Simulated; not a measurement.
**RuGe+ (octet): correlated methods under varied settings**

Aim: run RuGe+ (octet) at one geometry under a spread of methods and options, and see what each costs and gives.

Computed with an electronic-structure code, Gaussian basis. Level: the settings change from run to run.

11 further runs of the same task are left out: 5 that didn't finish, 6 set aside as unsound or not needed. Runs told in other sessions of the task aren't counted.

### Step 1. The geometry

The geometry is a PBE0/def2-TZVP stationary point (not a proven minimum) of the parent state, kept for this charge and spin. No spin-orbit coupling is included. Elements past krypton take def2 core potentials. The filled d shell of Ge may be among the frozen orbitals whatever the setting's name suggests.

2 atoms, charge 1, spin multiplicity 8.

Atoms are counted from 1 here; the program's logs count them from 0.

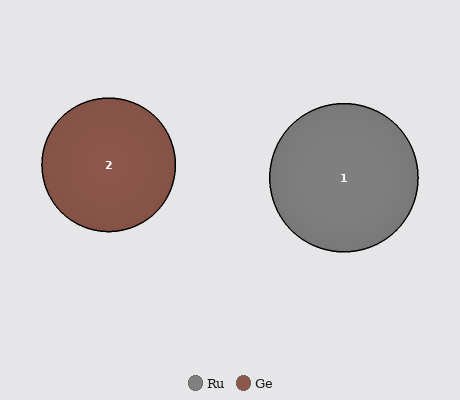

The structure; ruthenium grey, germanium brown; atoms are numbered from 1 in the order of the file.

### Step 2. HF (ROHF)/def2-SVP

Contents of in.yaml:

```yaml
crystal:
  periodic: [false, false, false]
  atoms:
    - {symbol: Ru, position_ang: [0.000000, 0.000000, 0.000000]}
    - {symbol: Ge, position_ang: [0.000000, 0.000000, 2.528800]}
basis:
  gaussian: {orbitals: def2-SVP}
total_charge: 1
magnetization: {spin_polarized: false, initial_magnetization: 7}
hamiltonian: {xc: hf}
output: {forces: true, orbitals: {seedname: orbitals}}
```

On the command line:

```console
$ dft run in.yaml --threads 1 --pin off --events-out ev --progress --plain --max-ram 2393MiB
```

What it wrote, cut to the lines that bear on the results:

```text
Functional definition: HF
  name "HF"
  cite "Fock, Z. Phys. 61, 126 (1930) doi:10.1007/BF01340294"
  parent pbe
[...]
648 factors; integrals over basis functions are off by at most 5.1e-4 eV
[...]
mean field -59018.73924424 eV, -2168.8986628877 hartree, gradient 5.3e-6 eV, S^2 15.750000; 4 other end points of the search recorded, 0 dependent functions left out
[...]
reference -59018.73924424 eV, -2168.8986628877 hartree; 27, 20 occupied and 36, 43 virtual orbitals, 648 factors
Total energy: -59018.73924424 eV, -2168.8986628877 hartree
Atom 0 at     0.000000     0.000000     0.000000 Å, force    -0.000000     0.000000    -1.140431 eV/Å
Atom 1 at     0.000000     0.000000     2.528800 Å, force     0.000000    -0.000000     1.140431 eV/Å
Dipole moment:    -0.000000     0.000000    -0.990196 e Å
```

Run time: 5.5 s. Hardware: 1 thread of Arm Neoverse V1, shared host.

### Step 3. HF (ROHF)/def2-SVP

in.yaml, as its differences from that of step 2:

```diff
@@ -10,2 +10,3 @@
 hamiltonian: {xc: hf}
-output: {forces: true, orbitals: {seedname: orbitals}}
+scf: {lower_state_search: off}
+output: {orbitals: {seedname: orbitals}}
```

Launched as before.

What it wrote:

```text
Functional definition: HF
  name "HF"
  cite "Fock, Z. Phys. 61, 126 (1930) doi:10.1007/BF01340294"
  parent pbe
  exchange = exact_x
  correlation = 0
these checks for a lower state are left out or cut short: stability, starts, cluster_reference, orbital_swaps, neighbouring_geometries, increment
648 factors; integrals over basis functions are off by at most 5.1e-4 eV
mean field evaluation 1: about -59017.8244 eV, gradient 1.4e1 eV
mean field evaluation 2: about -59017.9430 eV, gradient 1.4e1 eV
mean field evaluation 4: about -59018.6929 eV, gradient 2.9e0 eV
mean field evaluation 8: about -59018.7385 eV, gradient 1.8e-1 eV
mean field evaluation 16: about -59018.7392 eV, gradient 1.3e-6 eV
mean field -59018.73924424 eV, -2168.8986628877 hartree, gradient 1.3e-6 eV, S^2 15.750000; 0 other end points of the search recorded, 0 dependent functions left out
reference -59018.73924424 eV, -2168.8986628877 hartree; 27, 20 occupied and 36, 43 virtual orbitals, 648 factors
Total energy: -59018.73924424 eV, -2168.8986628877 hartree
Checks for a lower state left out: stability, starts, cluster_reference, orbital_swaps, neighbouring_geometries, increment
```

Run time: 0.78 s. Hardware: 1 thread of Arm Neoverse V1, shared host.

### Step 4. HF (UHF)/def2-SVP

Contents of in.yaml:

```yaml
crystal:
  periodic: [false, false, false]
  atoms:
    - {symbol: Ru, position_ang: [0.000000, 0.000000, 0.000000]}
    - {symbol: Ge, position_ang: [0.000000, 0.000000, 2.528800]}
basis:
  gaussian: {orbitals: def2-SVP}
total_charge: 1
magnetization: {spin_polarized: true, initial_magnetization: 7}
hamiltonian: {xc: hf}
output: {forces: true, orbitals: {seedname: orbitals}}
```

The command is unchanged.

What it wrote, cut to the lines that bear on the results:

```text
Functional definition: HF
  name "HF"
  cite "Fock, Z. Phys. 61, 126 (1930) doi:10.1007/BF01340294"
  parent pbe
[...]
648 factors; integrals over basis functions are off by at most 5.1e-4 eV
[...]
mean field -59019.01509663 eV, -2168.9088002758 hartree, gradient 5.9e-7 eV, S^2 15.790714; 3 other end points of the search recorded, 0 dependent functions left out
[...]
reference -59019.01509663 eV, -2168.9088002758 hartree; 27, 20 occupied and 36, 43 virtual orbitals, 648 factors
Total energy: -59019.01509663 eV, -2168.9088002758 hartree
Atom 0 at     0.000000     0.000000     0.000000 Å, force    -0.000000     0.000000    -1.111731 eV/Å
Atom 1 at     0.000000     0.000000     2.528800 Å, force     0.000000    -0.000000     1.111731 eV/Å
Dipole moment:    -0.000000     0.000000    -0.929318 e Å
```

Wall time 6.5 s (1 thread of Arm Neoverse V1, shared host).

From the report: ⟨S²⟩ of the determinant 15.791 (pure octet: 15.75).

### Step 5. BCCD on UHF/def2-SVP

in.yaml, as its differences from that of step 4:

```diff
@@ -9,3 +9,3 @@
 magnetization: {spin_polarized: true, initial_magnetization: 7}
-hamiltonian: {xc: hf}
-output: {forces: true, orbitals: {seedname: orbitals}}
+correlation: {method: bccd, electrons: outside_noble_gas}
+scf: {lower_state_search: off}
```

Same command.

What it wrote, cut to the lines that bear on the results:

```text
Functional definition: HF
  name "HF"
  cite "Fock, Z. Phys. 61, 126 (1930) doi:10.1007/BF01340294"
  parent pbe
[...]
648 factors; integrals over basis functions are off by at most 5.1e-4 eV
[...]
mean field -59019.01509663 eV, -2168.9088002758 hartree, gradient 2.7e-6 eV, S^2 15.790714; 0 other end points of the search recorded, 0 dependent functions left out
18 core orbitals not correlated: weight in the atoms' cores, before any rotation towards them, 0.999 or more for the frozen orbitals, at most 0.000 for the correlated occupied ones
reference -59019.01509663 eV, -2168.9088002758 hartree; 9, 2 occupied and 36, 43 virtual orbitals, 648 factors
second order -3.79433611 eV of doubles, -0.00000000 eV of singles
cycle   1  -4.18488416 eV  change   -3.9e-1 eV  update   6.5e-2
[...]
cycle  13  -4.35298568 eV  change    1.0e-5 eV  update   8.8e-6
Total energy: -59023.36808231 eV, -2169.0687695490 hartree
Checks for a lower state left out: stability, starts, cluster_reference, orbital_swaps, neighbouring_geometries, increment
```

It took 1.9 s on 1 thread of Arm Neoverse V1, shared host.

From the report: ⟨S²⟩ of the determinant 15.791 (pure octet: 15.75); correlation -4.3530 eV; largest double amplitude 0.05.

### Step 6. MP2 on UHF/def2-SVP

in.yaml, as its differences from that of step 5:

```diff
@@ -9,3 +9,4 @@
 magnetization: {spin_polarized: true, initial_magnetization: 7}
-correlation: {method: bccd, electrons: outside_noble_gas}
-scf: {lower_state_search: off}
+correlation: {method: mp2, electrons: outside_noble_gas}
+accuracy: high
+output: {forces: true}
```

Launched as before.

What it wrote, cut to the lines that bear on the results:

```text
Functional definition: HF
  name "HF"
  cite "Fock, Z. Phys. 61, 126 (1930) doi:10.1007/BF01340294"
  parent pbe
[...]
1139 factors; integrals over basis functions are off by at most 4.8e-9 eV
[...]
mean field -59019.01519541 eV, -2168.9088039059 hartree, gradient 4.5e-8 eV, S^2 15.790713; 18 other end points of the search recorded, 0 dependent functions left out
18 core orbitals not correlated: weight in the atoms' cores, before any rotation towards them, 0.999 or more for the frozen orbitals, at most 0.000 for the correlated occupied ones
reference -59019.01519541 eV, -2168.9088039059 hartree; 9, 2 occupied and 36, 43 virtual orbitals, 1139 factors
second order -3.79431953 eV of doubles, -0.00000000 eV of singles
[...]
Total energy: -59022.80951494 eV, -2169.0482425769 hartree
Atom 0 at     0.000000     0.000000     0.000000 Å, force    -0.000000    -0.000000    -0.614629 eV/Å
Atom 1 at     0.000000     0.000000     2.528800 Å, force     0.000000     0.000000     0.614629 eV/Å
Dipole moment:     0.000000     0.000000    -0.820218 e Å
```

It took 17 s on 1 thread of Arm Neoverse V1, shared host.

From the report: ⟨S²⟩ of the determinant 15.791 (pure octet: 15.75).

### Step 7. CCSD on UHF/def2-mTZVP

Contents of in.yaml:

```yaml
crystal:
  periodic: [false, false, false]
  atoms:
    - {symbol: Ru, position_ang: [0.000000, 0.000000, 0.000000]}
    - {symbol: Ge, position_ang: [0.000000, 0.000000, 2.528800]}
basis:
  gaussian: {orbitals: def2-mTZVP}
total_charge: 1
magnetization: {spin_polarized: true, initial_magnetization: 7}
correlation: {method: ccsd, electrons: outside_noble_gas, diis_vectors: 2}
scf: {lower_state_search: light}
output: {forces: true}
```

The command is unchanged.

What it wrote, cut to the lines that bear on the results:

```text
Functional definition: HF
  name "HF"
  cite "Fock, Z. Phys. 61, 126 (1930) doi:10.1007/BF01340294"
  parent pbe
[...]
711 factors; integrals over basis functions are off by at most 2.3e-4 eV
[...]
mean field -59026.64923864 eV, -2169.1893498201 hartree, gradient 2.7e-6 eV, S^2 15.789844; 26 other end points of the search recorded, 0 dependent functions left out
determinant -59026.64923864 eV, -2169.1893498201 hartree, with singles and doubles -59029.60466599 eV, -2169.2979597721 hartree
determinant -59026.44604244 eV, -2169.1818824976 hartree, with singles and doubles -59029.51676318 eV, -2169.2947294035 hartree
determinant -59026.43833713 eV, -2169.1815993325 hartree, with singles and doubles -59029.32996403 eV, -2169.2878646612 hartree
determinant -59026.41732083 eV, -2169.1808269978 hartree, with singles and doubles -59029.41105996 eV, -2169.2908448817 hartree
[...]
determinant -59026.43833713 eV, -2169.1815993325 hartree, with singles and doubles -59029.33842216 eV, -2169.2881754917 hartree
determinant -59026.41732083 eV, -2169.1808269978 hartree, with singles and doubles -59029.50222678 eV, -2169.2941952005 hartree
18 core orbitals not correlated: weight in the atoms' cores, before any rotation towards them, 0.999 or more for the frozen orbitals, at most 0.000 for the correlated occupied ones
reference -59026.64923864 eV, -2169.1893498201 hartree; 9, 2 occupied and 42, 49 virtual orbitals, 711 factors
second order -2.39546850 eV of doubles, -0.00000000 eV of singles
cycle   1  -2.97024741 eV  change   -2.7e-7 eV  update   4.1e-6
[...]
cycle  12  -2.97024774 eV  change   -1.5e-8 eV  update   9.2e-8
[...]
Total energy: -59029.61948638 eV, -2169.2985044113 hartree
Atom 0 at     0.000000     0.000000     0.000000 Å, force    -0.000000     0.000000    -0.722242 eV/Å
Atom 1 at     0.000000     0.000000     2.528800 Å, force     0.000000    -0.000000     0.722242 eV/Å
Dipole moment:    -0.000000     0.000000    -0.787006 e Å
```

Run time: 61 s. Hardware: 1 thread of Arm Neoverse V1, shared host; peak memory 0.27 GiB.

From the report: ⟨S²⟩ of the determinant 15.790 (pure octet: 15.75); correlation -2.9702 eV; T1 0.027; largest double amplitude 0.06.

### Step 8. CISD/def2-SVP

Contents of in.yaml:

```yaml
crystal:
  periodic: [false, false, false]
  atoms:
    - {symbol: Ru, position_ang: [0.000000, 0.000000, 0.000000]}
    - {symbol: Ge, position_ang: [0.000000, 0.000000, 2.528800]}
basis:
  gaussian: {orbitals: def2-SVP}
total_charge: 1
magnetization: {spin_polarized: false, initial_magnetization: 7}
correlation: {active_space: {ras: {orbitals: [2, 7, 36], electrons: 11, max_holes: 2, max_particles: 2}, fixed_orbitals: true}}
accuracy: high
scf: {lower_state_search: light}
output: {forces: true}
```

Same command.

What it wrote, cut to the lines that bear on the results:

```text
Functional definition: HF
  name "HF"
  cite "Fock, Z. Phys. 61, 126 (1930) doi:10.1007/BF01340294"
  parent pbe
[...]
1139 factors; integrals over basis functions are off by at most 4.8e-9 eV
[...]
mean field -59018.73934979 eV, -2168.8986667665 hartree, gradient 4.0e-8 eV, S^2 15.750000; 19 other end points of the search recorded, 0 dependent functions left out
reference -59018.73934979 eV, -2168.8986667665 hartree; 27, 20 occupied and 36, 43 virtual orbitals, 1139 factors
state -59023.08077697 eV, -2169.0582112724 hartree
[...]
Total energy: -59023.08077697 eV, -2169.0582112724 hartree
Atom 0 at     0.000000     0.000000     0.000000 Å, force    -0.000000     0.000000    -0.796155 eV/Å
Atom 1 at     0.000000     0.000000     2.528800 Å, force     0.000000    -0.000000     0.796155 eV/Å
Dipole moment:     0.000000     0.000000    -0.813529 e Å
```

It took 71 s on 1 thread of Arm Neoverse V1, shared host; peak memory 0.27 GiB.

From the report: 176,858 determinants.

### Step 9. All runs side by side

| level | correlated | functions | energy (eV) | time |
| --- | --- | --- | --- | --- |
| HF (ROHF)/def2-SVP |  | 63 | -59018.7392 | 5.5 s |
| HF (ROHF)/def2-SVP |  | 63 | -59018.7392 | 0.78 s |
| HF (UHF)/def2-SVP |  | 63 | -59019.0151 | 6.5 s |
| BCCD on UHF/def2-SVP | outside noble gas | 63 | -59023.3681 | 1.9 s |
| MP2 on UHF/def2-SVP | outside noble gas | 63 | -59022.8095 | 17 s |
| CCSD on UHF/def2-mTZVP | outside noble gas | 69 | -59029.6195 | 61 s |
| CISD/def2-SVP | outside noble gas | 63 | -59023.0808 | 71 s |

### Step 10. Results

```
quantity                       value
    runs                           7
quickest  HF (ROHF)/def2-SVP, 0.78 s
 slowest         CISD/def2-SVP, 71 s
```

In words: Total energies in different bases, with other cores or another treatment of relativity can't be set against each other. «valence» and «outside noble gas» are the program's key words; the logs give how many orbitals each freezes, and for Ga to Kr the 3d shell needn't follow the word's plain sense. CISD/def2-SVP took 90 times as long as HF (ROHF)/def2-SVP; the jobs differ in more than the method.
